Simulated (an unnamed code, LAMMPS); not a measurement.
# How settings change the result for glassy 58ZnO-42GeO2 (mol %) (104 atoms)

One fixed geometry of glassy 58ZnO-42GeO2 (mol %) (104 atoms) is solved on a ladder of settings. A setting counts as converged where the r.m.s. difference of forces stays under 1 % of the r.m.s. force.

Calculated with the unnamed code; Kohn-Sham DFT, PBE, PAW (set soft_2), plane waves.

**1. The starting structure**

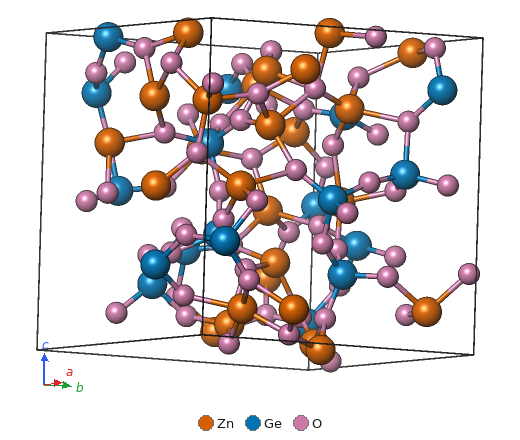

The cell as given, slightly off an axis (zinc orange, germanium blue, oxygen pink). Some periodic images of atoms are drawn too.

The cell holds 104 atoms: 25 Zn, 18 Ge and 61 O. Cell: a = 11.250 Å, b = 11.250 Å, c = 11.250 Å, α = 90.0°, β = 90.0°, γ = 90.0°. 104 atoms (25 Zn, 18 Ge, 61 O) placed at random at 4.35 g/cm³, melted at 4000 K for 10 ps at fixed volume with the Morse and Coulomb pair potential with partial charges (Pedone, Malavasi, Menziani, Cormack and Segre, J. Phys. Chem. B 110, 11780 (2006)). Quenched from 4000 K to 300 K at 200 K/ps and fixed volume, held 10 ps at zero pressure.

What the set-up can't give: The quench rate of 200 K/ps is many orders above laboratory rates, so the cell is likely richer in defects and strain than a real sample. The starting topology of bonds comes from the classical model, and needn't be the one that DFT or experiment would give. Sampling is at Γ alone, for a cell whose shortest periodic width is 11 Å.

**2. The classical run that made the cell**

A classical potential makes the cell.

This step: classical MD, Morse and Coulomb pair potential with partial charges (Pedone, Malavasi, Menziani, Cormack and Segre, J. Phys. Chem. B 110, 11780 (2006)) (LAMMPS 22 Jul 2025 - Update 4).

Input file in.lmp:

```
# melt-quench of Zn25Ge18O61
units metal
atom_style charge
boundary p p p
region box block 0 11.4349 0 11.4349 0 11.4349
create_box 3 box
mass 1 65.3800   # Zn
mass 2 72.6300   # Ge
mass 3 15.9990   # O
create_atoms 1 random 25 816904 NULL overlap 1.5 maxtry 2000
create_atoms 2 random 18 816911 NULL overlap 1.5 maxtry 2000
create_atoms 3 random 61 816918 NULL overlap 1.5 maxtry 2000
pair_style hybrid/overlay pedone 5.5 coul/long 8.0
pair_coeff * * coul/long
pair_coeff 1 3 pedone 0.001221 3.150679 2.851850 1   # Zn-O
pair_coeff 2 3 pedone 0.158118 2.294230 2.261313 5   # Ge-O
pair_coeff 3 3 pedone 0.042395 1.379316 3.618701 22   # O-O
set type 1 charge 1.2
set type 2 charge 2.4
set type 3 charge -1.2
kspace_style pppm 1.0e-4
neigh_modify delay 0 every 1 check yes
thermo_style custom step time temp pe press density
thermo_modify norm yes
timestep 0.002
thermo 100
min_style cg
minimize 1e-4 1e-4 200 2000
reset_timestep 0
velocity all create 4000 816905 mom yes dist gaussian
fix lim all nve/limit 0.05
fix lan all langevin 4000 4000 0.2 816906 zero yes
thermo 500
run 1000 post no
# [... 7 lines left out ...]
fix md all nvt temp 4000 300 0.2
run 9250 post no
unfix md
thermo 1666
fix md all npt temp 300 300 0.2 iso 0 0 2
run 5000 post no
unfix md
write_dump all custom glass.dump id type xs ys zs modify sort id
```

Run with:

```sh
$ lmp -in in.lmp -log none -nocite
```

Numbers of over 12 decimals in the logs are rounded to 6 here.

Log:

```text
LAMMPS (22 Jul 2025 - Update 4)
Created orthogonal box = (0 0 0) to (11.4349 11.4349 11.4349)
Created 25 atoms
Created 18 atoms
Created 61 atoms
PPPM initialization ...
  G vector (1/distance) = 0.37801267
  grid = 12 12 12
  estimated relative force accuracy = 6.1579791e-05
   Step          Time           Temp          PotEng         Press         Density
         0   0              0             -2.3292954      524716.63      4.351028
        93   0.186          0             -12.29409      -1724.7756      4.351028
93 steps with 104 atoms
Minimization stats:
  Stopping criterion = energy tolerance
[... 17 lines left out ...]
[... 1 line left out ...]
5000 steps with 104 atoms
   Step          Time           Temp          PotEng         Press         Density
[... 12 lines left out ...]
9250 steps with 104 atoms
   Step          Time           Temp          PotEng         Press         Density
[... 1 line left out ...]
     16660   33.32          269.16677     -12.404382      10890.466      4.6430561
     18326   36.652         282.84259     -12.403551      314.22484      4.6107262
     19992   39.984         318.35637     -12.40118      -2595.1179      4.5893248
     20250   40.5           319.05283     -12.396901     -489.98517      4.568801
5000 steps with 104 atoms
```

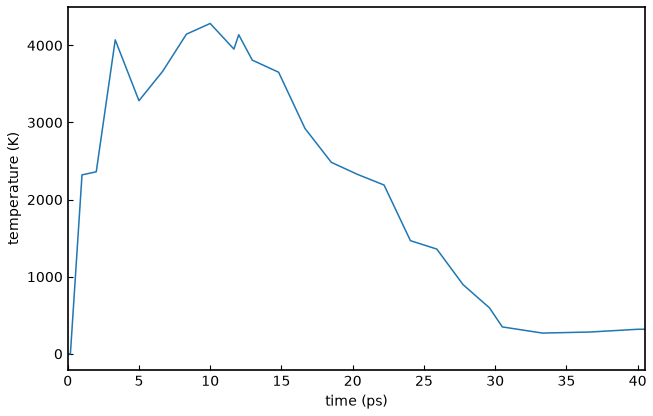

Temperature against time.

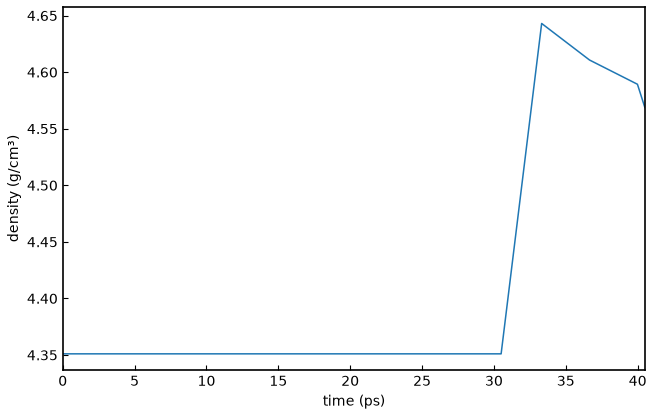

Density against time.

**3. Plane-wave single point**

This run is the reference for what follows, at a cutoff of 420 eV.

Input file input.yaml:

```yaml
crystal:
  lattice:
    - [11.25025, 0.0, 0.0]
    - [0.0, 11.25025, 0.0]
    - [0.0, 0.0, 11.25025]
  atoms:
    - { symbol: Zn, position: [0.31684, 0.05296, 0.64188] }
    - { symbol: Zn, position: [0.32734, 0.58034, 0.85488] }
    - { symbol: Zn, position: [0.91063, 0.40519, 0.86831] }
    - { symbol: Zn, position: [0.76781, 0.26641, 0.4982] }
    - { symbol: Zn, position: [0.56004, 0.7602, 0.48774] }
    - { symbol: Zn, position: [0.40907, 0.61799, 0.29459] }
    - { symbol: Zn, position: [0.56484, 0.17987, 0.98514] }
    - { symbol: Zn, position: [0.98827, 0.34128, 0.10213] }
    - { symbol: Zn, position: [0.49417, 0.10568, 0.78427] }
    - { symbol: Zn, position: [0.22592, 0.69607, 0.47287] }
    - { symbol: Zn, position: [0.79137, 0.56273, 0.99781] }
    - { symbol: Zn, position: [0.69698, 0.70072, 0.77108] }
    - { symbol: Zn, position: [0.73043, 0.30789, 0.11543] }
    - { symbol: Zn, position: [0.7106, 0.40287, 0.70091] }
    - { symbol: Zn, position: [0.44704, 0.43326, 0.08635] }
    - { symbol: Zn, position: [0.19553, 0.80488, 0.72901] }
    - { symbol: Zn, position: [0.62194, 0.04302, 0.49193] }
    - { symbol: Zn, position: [0.54066, 0.69161, 0.03718] }
    - { symbol: Zn, position: [0.10042, 0.59281, 0.08946] }
    - { symbol: Zn, position: [0.7608, 0.13926, 0.76255] }
    - { symbol: Zn, position: [0.68497, 0.93392, 0.96388] }
    - { symbol: Zn, position: [0.02856, 0.81784, 0.27641] }
    - { symbol: Zn, position: [0.58404, 0.461, 0.88206] }
    - { symbol: Zn, position: [0.14995, 0.49321, 0.65759] }
    - { symbol: Zn, position: [0.87135, 0.9009, 0.1356] }
    - { symbol: Ge, position: [0.90311, 0.133, 0.30938] }
    - { symbol: Ge, position: [0.07016, 0.23926, 0.51396] }
    - { symbol: Ge, position: [0.72846, 0.67421, 0.24508] }
    - { symbol: Ge, position: [0.81958, 0.83807, 0.56687] }
    - { symbol: Ge, position: [0.26557, 0.25588, 0.21145] }
    - { symbol: Ge, position: [0.03713, 0.16895, 0.81977] }
    - { symbol: Ge, position: [0.41155, 0.3609, 0.65539] }
    - { symbol: Ge, position: [0.63744, 0.03957, 0.24176] }
    - { symbol: Ge, position: [0.49034, 0.35655, 0.3645] }
    - { symbol: Ge, position: [0.85654, 0.55256, 0.46783] }
    - { symbol: Ge, position: [0.39334, 0.92651, 0.3687] }
    - { symbol: Ge, position: [0.92391, 0.90209, 0.83249] }
    - { symbol: Ge, position: [0.48392, 0.81146, 0.7686] }
    - { symbol: Ge, position: [0.26585, 0.06737, 0.9786] }
    - { symbol: Ge, position: [0.04724, 0.64442, 0.86216] }
    - { symbol: Ge, position: [0.09006, 0.95618, 0.50968] }
    - { symbol: Ge, position: [0.12032, 0.46369, 0.33911] }
    - { symbol: Ge, position: [0.28221, 0.81704, 0.12298] }
    - { symbol: O, position: [0.84806, 0.41116, 0.03432] }
    - { symbol: O, position: [0.68409, 0.88579, 0.52519] }
    - { symbol: O, position: [0.73686, 0.54697, 0.82447] }
    - { symbol: O, position: [0.62712, 0.29215, 0.40052] }
    - { symbol: O, position: [0.12362, 0.83774, 0.4188] }
    - { symbol: O, position: [0.39161, 0.24606, 0.3045] }
    - { symbol: O, position: [0.36613, 0.02116, 0.47987] }
    - { symbol: O, position: [0.45813, 0.95184, 0.71796] }
    - { symbol: O, position: [0.35688, 0.7393, 0.78856] }
    - { symbol: O, position: [0.43837, 0.38978, 0.50464] }
    - { symbol: O, position: [0.39654, 0.72642, 0.13081] }
    - { symbol: O, position: [0.64596, 0.07176, 0.87974] }
    - { symbol: O, position: [0.85656, 0.7627, 0.23825] }
    - { symbol: O, position: [0.24156, 0.55958, 0.35284] }
    - { symbol: O, position: [0.68651, 0.63948, 0.10683] }
    - { symbol: O, position: [0.5316, 0.98466, 0.33148] }
    - { symbol: O, position: [0.54361, 0.39521, 0.72448] }
    - { symbol: O, position: [0.93433, 0.22712, 0.44093] }
    - { symbol: O, position: [0.17756, 0.61591, 0.93313] }
    - { symbol: O, position: [0.11045, 0.09948, 0.47096] }
    - { symbol: O, position: [0.7578, 0.07718, 0.33195] }
    - { symbol: O, position: [0.16103, 0.67121, 0.63809] }
    - { symbol: O, position: [0.15484, 0.30563, 0.3116] }
    - { symbol: O, position: [0.27304, 0.91478, 0.00914] }
    - { symbol: O, position: [0.86352, 0.90675, 0.96865] }
    - { symbol: O, position: [0.05152, 0.20876, 0.67389] }
    - { symbol: O, position: [0.17427, 0.93788, 0.62744] }
    - { symbol: O, position: [0.78966, 0.45396, 0.55868] }
    - { symbol: O, position: [0.99955, 0.52071, 0.41713] }
    - { symbol: O, position: [0.32027, 0.45645, 0.72553] }
    - { symbol: O, position: [0.1388, 0.37084, 0.53248] }
    - { symbol: O, position: [0.93223, 0.05377, 0.79984] }
    - { symbol: O, position: [0.15995, 0.09106, 0.87216] }
    - { symbol: O, position: [0.23974, 0.1429, 0.11478] }
    - { symbol: O, position: [0.58749, 0.34858, 0.01443] }
    [... 20 atom lines left out ...]
    - { symbol: O, position: [0.61719, 0.71844, 0.33298] }
    - { symbol: O, position: [0.89618, 0.22904, 0.19214] }
    - { symbol: O, position: [0.40322, 0.11817, 0.94066] }
    - { symbol: O, position: [0.80362, 0.29785, 0.78912] }
    - { symbol: O, position: [0.59169, 0.79427, 0.88164] }
    - { symbol: O, position: [0.46309, 0.54817, 0.95507] }
kpoints:
  mp_grid: { grid: [1, 1, 1] }
hamiltonian:
  xc: pbe
scf:
  occupations: { method: gaussian, width: 0.025 }
output:
  forces: true
  stress: true
  populations: true
  dos:
    method: { smearing: { sigma: 0.08 } }
    de: 0.1
    projected: { site_lists: { Ge: [Ge], O: [O], Zn: [Zn] } }
  eigenvalues: true
  write_density: true
  write_potential: true
  volumetric_format: npy
  elf: true
```

Run with:

```sh
$ dft run input.yaml --threads 4 --pin off --max-ram 8192MiB --backend cpu --events-out ev --progress --plain --runs-dir out
```

Log:

```text
Engine: dft, aarch64-unknown-linux-gnu
Pseudopotentials: kind: paw
Pseudopotential: Zn, paw, valence charge 12, recommended cutoff 420 eV (normal), Zn.paw
Pseudopotential: Ge, paw, valence charge 14, recommended cutoff 420 eV (normal), Ge.paw
Pseudopotential: O, paw, valence charge 6, recommended cutoff 420 eV (normal), O.paw
[... 5 lines on functional and potentials left out ...]
Crystal: 104 atoms, lattice volume = 1423.923 Å³
Basis set: ecut = 420 eV, 27825 PW (Γ), exchange–correlation on 160×160×160 points (8 copies of the dense FFT grid, shifted against one another)
Bands: 563, of which v1, the nominal top of the filled ones, is band 459 counted from 1 (458 counted from 0)
Symmetry: 1 space group operations
Space group: P1 (ITA 1), of the structure as read, at distance tolerance 1.1e-4 Å
k-points: 1
[... 7 lines on functional and potentials left out ...]
Initial density: superposition of atomic densities (neutral atoms: chi_scale 0, normalization atom), corrected by the library's trained network
Initial wavefunctions: pseudopotential atomic-orbital guess
Functional: x = pbe(κ = 0.804, μ = 0.219515), c = pbe(β = 0.066725)
SCF iter   1: F=—  HF=-194884.513020 eV  |F-HF|=—  |Δ(HF+E_count)|=         —  Δρ=2.59e-3  dr2=1.41e-1  ethr=1.77e-3  ⟨swp⟩=6.0  Hψ=2108  notcnv=0  defer=58
preconditioner: auto → Resta (q_TF=auto, 2.536 Å⁻¹)  ε∞=4.2  [insulator: Δε(μ)=1.118 eV  Ē_g=16.781 eV  σ=0.025 eV  W_gap=1.00  n_scr=388 (ndim 8)  ℏωp=29.8 eV  f_vac=0.168  D(μ)=0.00/eV (n_scr^D=0)  ε∞_Penn≈4.2]
SCF iter   2: F=—  HF=-194884.508424 eV  |F-HF|=—  |Δ(HF+E_count)|=   4.60e-3  Δρ=1.36e-3  dr2=3.56e-2  ethr=1.54e-5  ⟨swp⟩=2.0  Hψ=1025  notcnv=0  defer=96
SCF iter   3: F=—  HF=-194884.506758 eV  |F-HF|=—  |Δ(HF+E_count)|=   1.67e-3  Δρ=6.33e-4  dr2=1.07e-2  ethr=3.88e-6  ⟨swp⟩=2.0  Hψ=799  notcnv=0  defer=96
SCF iter   4: F=—  HF=-194884.505219 eV  |F-HF|=—  |Δ(HF+E_count)|=   1.54e-3  Δρ=2.31e-4  dr2=8.39e-4  ethr=1.17e-6  ⟨swp⟩=2.0  Hψ=791  notcnv=0  defer=96
SCF iter   5: F=—  HF=-194884.505316 eV  |F-HF|=—  |Δ(HF+E_count)|=   9.72e-5  Δρ=1.49e-4  dr2=2.81e-4  ethr=9.14e-8  ⟨swp⟩=2.0  Hψ=793  notcnv=0  defer=96
SCF iter   6: F=—  HF=-194884.505292 eV  |F-HF|=—  |Δ(HF+E_count)|=   2.38e-5  Δρ=4.25e-5  dr2=2.44e-5  ethr=3.07e-8  ⟨swp⟩=2.0  Hψ=819  notcnv=0  defer=96
SCF iter   7: F=—  HF=-194884.503354 eV  |F-HF|=—  |Δ(HF+E_count)|=   1.94e-3  Δρ=2.33e-5  dr2=7.19e-6  ethr=2.66e-9  ⟨swp⟩=2.0  Hψ=1003  notcnv=0  defer=96
SCF iter   8: F=—  HF=-194884.503358 eV  |F-HF|=—  |Δ(HF+E_count)|=   3.61e-6  Δρ=8.89e-6  dr2=1.09e-6  ethr=7.83e-10  ⟨swp⟩=2.0  Hψ=807  notcnv=0  defer=96
SCF iter   9: F=—  HF=-194884.503359 eV  |F-HF|=—  |Δ(HF+E_count)|=   9.26e-7  Δρ=4.46e-6  dr2=2.65e-7  ethr=1.19e-10  ⟨swp⟩=2.0  Hψ=908  notcnv=0  defer=96
SCF iter  10: F=-194884.503359 eV  HF=-194884.503359 eV  |F-HF|=2.21e-8  |Δ(HF+E_count)|=   8.38e-8  Δρ=1.97e-6  dr2=5.08e-8  ethr=1.09e-11  ⟨swp⟩=16.0  Hψ=4261  notcnv=0
SCF 1 converged in 10 iterations: F = -194884.503359 eV  dr2 = 5.08e-8
  greatest PAW one-centre occupation: 0.999 electrons in one spin orbital (limit 2), on the Ge atom at site 35 (counted from 0), in its partial waves of l = 2
SCF converged after 10 iterations
Free energy (F): -194884.503359 eV
Harris-Foulkes:  -194884.503359 eV  (|F-HF|=2.21e-8)
Internal energy: -194884.503359 eV  (E = F + TS)
E sigma→0 (E₀):  -194884.503359 eV
Fermi energy:    5.995955 eV
--- Per-component energies (eV) ---
  E_band       = -4136.256230
  E_kinetic    = 15996.663345
  E_local      = -124947.508440  (includes V_loc(G=0)·N_el)
  E_nonlocal   = 26118.462031
  E_hartree    = 52486.720492
  E_xc         = -9228.158262
  E_vxc        = -8130.565588  (∫ρ·V_xc dr)
  E_paw        = -91956.353707  (= ΣΔE_a)
  E_vpaw       = -18146.881051  (= ΣTr[D̂ρ^β])
  E_aug_tail   = 0.148213  (compensation charges beyond the density's cutoff)
  E_ewald      = -63354.477030
  E_smearing   = -0.000000  (= −TS)
  E_closure    = 0.000000  (closes the sum)
  Σ components = -194884.503359   (vs F -194884.503359, Δ=0.00e0)
--- Forces (eV/Å), atoms counted from 1 ---
  atom   1  Zn    -0.27040569    -0.33903065    -1.18739489
  atom   2  Zn     0.16720637    -0.49488858    -0.31962515
  atom   3  Zn     0.37541746    -0.28093146    -0.84650553
  atom   4  Zn    -1.02174225     0.71312621     0.25803460
  atom   5  Zn     0.53844879    -0.30215173     0.64759307
  atom   6  Zn    -0.02537990     0.57796281    -0.16997065
  atom   7  Zn    -0.51705415     0.41446333     1.37449250
  atom   8  Zn     0.88826641    -0.17431672     0.16937257
  atom   9  Zn    -0.05259888     0.20995348     0.14737991
  atom  10  Zn    -0.57401964     0.13202991     0.61095450
  atom  11  Zn     0.54397482     0.78273237    -0.44888718
  atom  12  Zn     0.81467294    -0.59711926    -0.34864720
  atom  13  Zn    -0.02355318    -0.54540563     0.14445687
  atom  14  Zn     0.30783929     0.49409334    -0.58317736
[...]
atom 103  O      0.68593791     0.37036626     2.58361156
  atom 104  O     -0.23273726     1.25975629     0.80355857
  max |Σ_I F_I| component: 4.68e-5 eV/Å
--- Stress (GPa, compression-positive) ---
        7.060603      -1.756139       0.172830
       -1.756139       6.813569      -1.376431
        0.172830      -1.376431       6.788002
  P = ⅓ Tr σ = 6.8874 GPa (68.874 kbar)
--- Band table (eV) ---
  k-point 0: bands = ["-20.1839", "-20.1392", "-20.0303", "-19.8687", [... 547 levels ...], "14.5483", "14.5900", "14.6439", "14.6706", "14.7096", "14.7495", "14.7875", "14.8715", "14.9594", "14.9928", "15.0191", "15.0384"]
--- Löwdin populations: 104 sites ---
  site symbol       q [e]
     0     Zn     10.5165
     1     Zn     10.5008
     2     Zn     10.5315
[...]
103      O      7.2546
  spilling = 0.006955 (of n_electrons = 918.000000)
```

It took 38 s on 4 threads of Arm Neoverse V2, shared host; peak memory 2.3 GiB; 2.4 min of CPU time.

The column dr2 measures how far the density is from self-consistency, as an energy; F and HF (Harris–Foulkes) agree once it is small.

Numbers from this run:

* free energy: -194884.5034 eV
* free energy per atom: -1873.8895 eV/atom
* SCF cycles: 10
* pressure: 6.887 GPa
* r.m.s. force component: 1.16 eV/Å
* longest force: 5.125 eV/Å
* Fermi energy: 5.996 eV
* gap (highest filled to lowest empty level): 0.9619 eV
* spilling of the projection: 0.006955

The r.m.s. force component of 1.2 eV/Å and the pressure of 6.9 GPa set the scale for the differences below.

**4. Dispersion D4**

Semilocal functionals miss long-range dispersion, so a term for it is added. Such a term doesn't depend on the density, so the levels stay.

This step: Kohn-Sham DFT, PBE+D4, PAW (set soft_2), plane waves (unnamed code).

input.yaml, the sections that differ from step 3:

```yaml
hamiltonian:
  xc: pbe
  dispersion: d4
output:
  forces: true
  stress: true
  populations: intrinsic
  dos:
    method: { smearing: { sigma: 0.15 } }
    de: 0.1
    projected: { site_lists: { Ge: [Ge], O: [O], Zn: [Zn] } }
  eigenvalues: true
# crystal, kpoints, scf: as in step 3
```

Log:

```text
[...]
Crystal: 104 atoms, lattice volume = 1423.923 Å³
Basis set: ecut = 420 eV, 27825 PW (Γ), exchange–correlation on 160×160×160 points (8 copies of the dense FFT grid, shifted against one another)
Bands: 563, of which v1, the nominal top of the filled ones, is band 459 counted from 1 (458 counted from 0)
Symmetry: 1 space group operations
[...]
k-points: 1
[...]
SCF iter   1: F=—  HF=-194904.742877 eV  |F-HF|=—  |Δ(HF+E_count)|=         —  Δρ=2.59e-3  dr2=1.41e-1  ethr=1.77e-3  ⟨swp⟩=6.0  Hψ=2108  notcnv=0  defer=58
[...]
SCF iter   9: F=—  HF=-194904.733216 eV  |F-HF|=—  |Δ(HF+E_count)|=   9.26e-7  Δρ=4.46e-6  dr2=2.65e-7  ethr=1.19e-10  ⟨swp⟩=2.0  Hψ=908  notcnv=0  defer=96
SCF iter  10: F=-194904.733216 eV  HF=-194904.733216 eV  |F-HF|=2.19e-8  |Δ(HF+E_count)|=   8.41e-8  Δρ=1.97e-6  dr2=5.08e-8  ethr=1.09e-11  ⟨swp⟩=12.0  Hψ=2711  notcnv=0
SCF 1 converged in 10 iterations: F = -194904.733216 eV  dr2 = 5.08e-8
[...]
SCF converged after 10 iterations
Free energy (F): -194904.733216 eV
[...]
Internal energy: -194904.733216 eV  (E = F + TS)
E sigma→0 (E₀):  -194904.733216 eV
Fermi energy:    5.995955 eV
[...]
Σ components = -194904.733216   (vs F -194904.733216, Δ=0.00e0)
--- Forces (eV/Å), atoms counted from 1 ---
  atom   1  Zn    -0.27188953    -0.34643301    -1.20111532
  atom   2  Zn     0.17145911    -0.46898975    -0.29145370
  atom   3  Zn     0.35697608    -0.28353462    -0.85843001
  atom   4  Zn    -1.02989317     0.65969277     0.26596767
[...]
atom 104  O     -0.21832131     1.25891944     0.79641178
  max |Σ_I F_I| component: 4.82e-5 eV/Å
--- Stress (GPa, compression-positive) ---
        4.729500      -1.774961       0.202304
       -1.774961       4.501899      -1.402334
        0.202304      -1.402334       4.490531
  P = ⅓ Tr σ = 4.5740 GPa (45.740 kbar)
--- Band table (eV) ---
[...]
--- intrinsic populations: 104 sites ---
  site symbol       q [e]
     0     Zn     10.5300
     1     Zn     10.5193
     2     Zn     10.5491
[...]
103      O      7.3988
  spilling = -0.000000 (of n_electrons = 918.000000)
```

Run time: 37 s. Hardware: 4 threads; peak memory 2.3 GiB.

Forces differ from the reference by 17 meV/Å r.m.s., 1.4 % of their size; the pressure by -2.3 GPa.

[end of part 1 of 3]

[Logs are printed without paths, hosts, clocks, repeated set-up lines and the standing remarks that a program may print on its own settings, such as how far it seeks lower states.]

[Hosts, paths, dates, database ids (printed as entryN), source tags and the programs' standing remarks are cut or masked in the printed files.]
